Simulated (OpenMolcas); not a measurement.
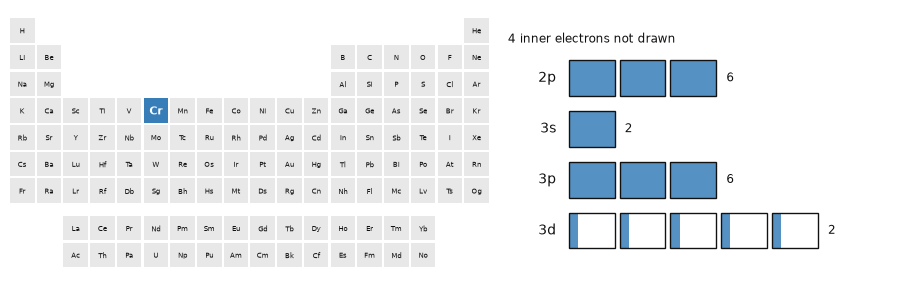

**Figure 1.** Left, the place of chromium in the periodic table; right, the outer shells of the leading configuration of the lowest level: a box for each of the 2l + 1 orbitals, shaded by the share of the shell that is filled, with the electron count at the right.

## Multiconfigurational calculation, with input and output: Cr⁴⁺

System: Cr⁴⁺, among 5 point charges of −1.3 e at 1.97 Å, trigonal bipyramid (D3h), axial distortion 0.87, whose field is part of the energies.
Method: state-averaged SS-CASPT2, IPEA shift 0.25, imaginary shift 0.1 hartree, closed shells 3s 3p correlated, active space 2 electrons in the shell 3d, basis ANO-RCC-VTZP, DKH2 scalar Hamiltonian, spin-orbit coupling by RASSI with atomic mean-field integrals (OpenMolcas).

### The input
```
&GATEWAY
Coord
1

Cr 0.0 0.0 0.0
Basis=ANO-RCC-VTZP
Group=NoSym
NoMove
AngMom=0.0 0.0 0.0
AMFI
XField
5 Angstrom 0
1.970000 0.000000 0.000000 -1.300000
-0.985000 1.706070 0.000000 -1.300000
-0.985000 -1.706070 0.000000 -1.300000
0.000000 0.000000 1.713900 -1.300000
0.000000 0.000000 -1.713900 -1.300000
&SEWARD
&RASSCF
FileOrb=start.orb
Symmetry=1
Spin=3
nActEl=2 0 0
Inactive=9
Ras2=5
CIRoot=10 10 1
SDav=10
CIMx=300
Iter=120 100
PrWF=0.3
OrbListing=Nothing
MaxOrb=0
>>> COPY $Project.JobIph JOB001
&RASSCF
FileOrb=start.orb
Symmetry=1
Spin=1
nActEl=2 0 0
Inactive=9
Ras2=5
CIRoot=15 15 1
SDav=15
CIMx=300
Iter=120 100
PrWF=0.3
OrbListing=Nothing
MaxOrb=0
>>> COPY $Project.JobIph JOB002
&RASSI
NrOfJobIphs=2 10 15
1 2 3 4 5 6 7 8 9 10
1 2 3 4 5 6 7 8 9 10 11 12 13 14 15
IphNames
JOB001
JOB002
EJob
SpinOrbit
DIPRint=1.0
SOCoupling=1000.0
Subsets=2
Property=9
'ANGMOM' 1 'ANGMOM' 2 'ANGMOM' 3 'MLTPL  1' 1 'MLTPL  1' 2 'MLTPL  1' 3
'AMFI' 1 'AMFI' 2 'AMFI' 3
SOProperty=3
'ANGMOM' 1 'ANGMOM' 2 'ANGMOM' 3
>>> COPY JOB001 $Project.JobIph
&CASPT2
Multistate=10 1 2 3 4 5 6 7 8 9 10
NoMult
Frozen=5
IPEA=0.25
Imaginary=0.1
MaxIter=60
WThr=0.0 0.3 0.05
PrWF=0.5
NoMix
>>> COPY JOB002 $Project.JobIph
&CASPT2
Multistate=15 1 2 3 4 5 6 7 8 9 10 11 12 13 14 15
NoMult
Frozen=5
IPEA=0.25
Imaginary=0.1
MaxIter=60
WThr=0.0 0.3 0.05
PrWF=0.5
NoMix
```

The file start.orb holds starting orbitals from an earlier step. A driver script formed the levels outside the program, from RASSI's spin-orbit matrix and the CASPT2 energies (for multi-state variants, the effective Hamiltonian), averaged over the components of each term or state. The log and the time are those of the CASPT2 step.

Command:
```bash
OMP_NUM_THREADS=1 MOLCAS_MEM=1689 MOLCAS_PROJECT=a pymolcas a.inp > a.log  # once for each step of the input, in one work folder
```

### Log (extracts)
```
--- CASPT2 ---
Orbital specifications:
      -----------------------

      Symmetry species                           1
                                                 a
      Frozen orbitals                            5
      Inactive orbitals                          4
      Active orbitals                            5
      Secondary orbitals                        45
      Deleted orbitals                           0
      Number of basis functions                 59
Type of calculation                        SS-CASPT2
      Fock operator                              state-specific
      IPEA shift                                 0.25
      Real shift                                 0.00
      Imaginary shift                            0.10
      The input orbitals will be transformed to quasi-canonical
Reference energy:       -1053.4191602554
      E2 (Non-variational):      -0.3027044644
      Shift correction:          -0.0000648940
      E2 (Variational):          -0.3027693584
      Total energy:           -1053.7219296139
      Residual norm:              0.0000003280
      Reference weight:           0.96090
      Contributions to the CASPT2 correlation energy
      Active & Virtual Only:         -0.0058163263
      One Inactive Excited:          -0.1113317070
      Two Inactive Excited:          -0.1855564312
Reference energy:       -1053.4191436307
      E2 (Non-variational):      -0.3027047705
      Shift correction:          -0.0000647823
      E2 (Variational):          -0.3027695528
      Total energy:           -1053.7219131835
      Residual norm:              0.0000003141
      Reference weight:           0.96090
      Contributions to the CASPT2 correlation energy
      Active & Virtual Only:         -0.0058084617
      One Inactive Excited:          -0.1113399843
      Two Inactive Excited:          -0.1855563245
::    CASPT2 Root  1     Total energy:  -1053.72192961
::    CASPT2 Root  2     Total energy:  -1053.72191318
::    CASPT2 Root  3     Total energy:  -1053.71556367
::    CASPT2 Root  4     Total energy:  -1053.71244988
::    CASPT2 Root  5     Total energy:  -1053.71244989
::    CASPT2 Root  6     Total energy:  -1053.69826230
::    CASPT2 Root  7     Total energy:  -1053.69823668
::    CASPT2 Root  8     Total energy:  -1053.65469051
::    CASPT2 Root  9     Total energy:  -1053.62554416
::    CASPT2 Root 10     Total energy:  -1053.62554410
--- CASPT2 ---
Orbital specifications:
      -----------------------

      Symmetry species                           1
                                                 a
      Frozen orbitals                            5
      Inactive orbitals                          4
      Active orbitals                            5
      Secondary orbitals                        45
      Deleted orbitals                           0
      Number of basis functions                 59
Type of calculation                        SS-CASPT2
      Fock operator                              state-specific
      IPEA shift                                 0.25
      Real shift                                 0.00
      Imaginary shift                            0.10
      The input orbitals will be transformed to quasi-canonical
Reference energy:       -1053.3443837579
      E2 (Non-variational):      -0.3162359555
      Shift correction:          -0.0000736864
      E2 (Variational):          -0.3163096419
      Total energy:           -1053.6606933998
      Residual norm:              0.0000002459
      Reference weight:           0.95788
      Contributions to the CASPT2 correlation energy
      Active & Virtual Only:         -0.0137997405
      One Inactive Excited:          -0.1093563579
      Two Inactive Excited:          -0.1930798571
Reference energy:       -1053.3443837578
      E2 (Non-variational):      -0.3162359712
      Shift correction:          -0.0000736867
      E2 (Variational):          -0.3163096579
      Total energy:           -1053.6606934157
      Residual norm:              0.0000002459
      Reference weight:           0.95788
      Contributions to the CASPT2 correlation energy
      Active & Virtual Only:         -0.0137997572
      One Inactive Excited:          -0.1093563623
      Two Inactive Excited:          -0.1930798518
::    CASPT2 Root  1     Total energy:  -1053.66069340
::    CASPT2 Root  2     Total energy:  -1053.66069342
::    CASPT2 Root  3     Total energy:  -1053.65995069
::    CASPT2 Root  4     Total energy:  -1053.64872355
::    CASPT2 Root  5     Total energy:  -1053.64887524
::    CASPT2 Root  6     Total energy:  -1053.63047831
::    CASPT2 Root  7     Total energy:  -1053.63052003
::    CASPT2 Root  8     Total energy:  -1053.62216780
::    CASPT2 Root  9     Total energy:  -1053.62216903
::    CASPT2 Root 10     Total energy:  -1053.60648117
::    CASPT2 Root 11     Total energy:  -1053.60664713
::    CASPT2 Root 12     Total energy:  -1053.58841701
::    CASPT2 Root 13     Total energy:  -1053.58841703
::    CASPT2 Root 14     Total energy:  -1053.58316200
::    CASPT2 Root 15     Total energy:  -1053.47073272
```

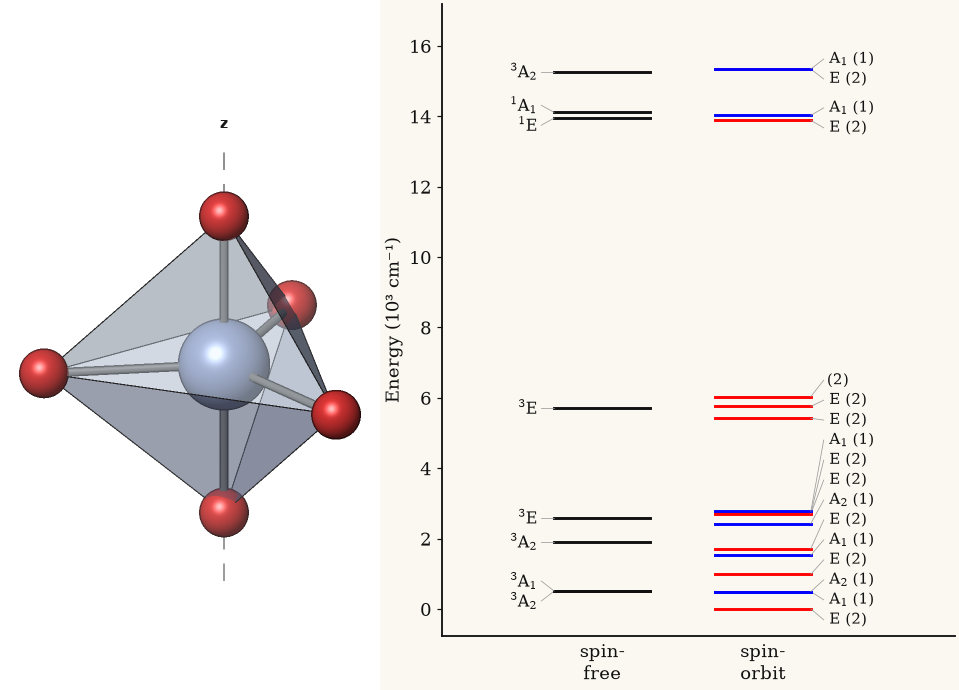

**Figure 2.** Cr⁴⁺ (3d²) among 5 point charges of −1.3 e at 1.97 Å, arranged as: trigonal bipyramid (D3h), axial distortion 0.87, with its levels. Labels give the representation in O, Td, D4 or D3 as the site allows (double group for half-integer spin) where it could be assigned and, in brackets, the degeneracy; spin-free states, where drawn, share the zero of the spin-orbit levels. The ground level is E, doubly degenerate, 100 % from states of spin multiplicity 3. Its principal g values are 0.00, 0.00 and 2.00, easy-axis. The next level lies at 493 cm⁻¹ (A₁). The lowest spin-free state is ³A₂, from the free-ion F term; of the same spin there follow at 4 cm⁻¹ (³A₁), 1,400 cm⁻¹ (³A₂) and 2,080 cm⁻¹ (³E) above it.

### Summary

- outcome: converged
- energy of the lowest spin-free term: −1053.72193 hartree
- energy of the lowest spin-orbit level: −1053.72425 hartree
- CASPT2 correlation energy: −0.3028 hartree
- largest spread among components of a term: 36.4 cm⁻¹
- lowest reference weight: 0.953
- hardware: 1 thread of Arm Neoverse V2, 24 GiB of memory available, shared host
- wall time: 4.7 s

### Remarks

Caveats: point charges lack covalency, field too small at true ligand charges.
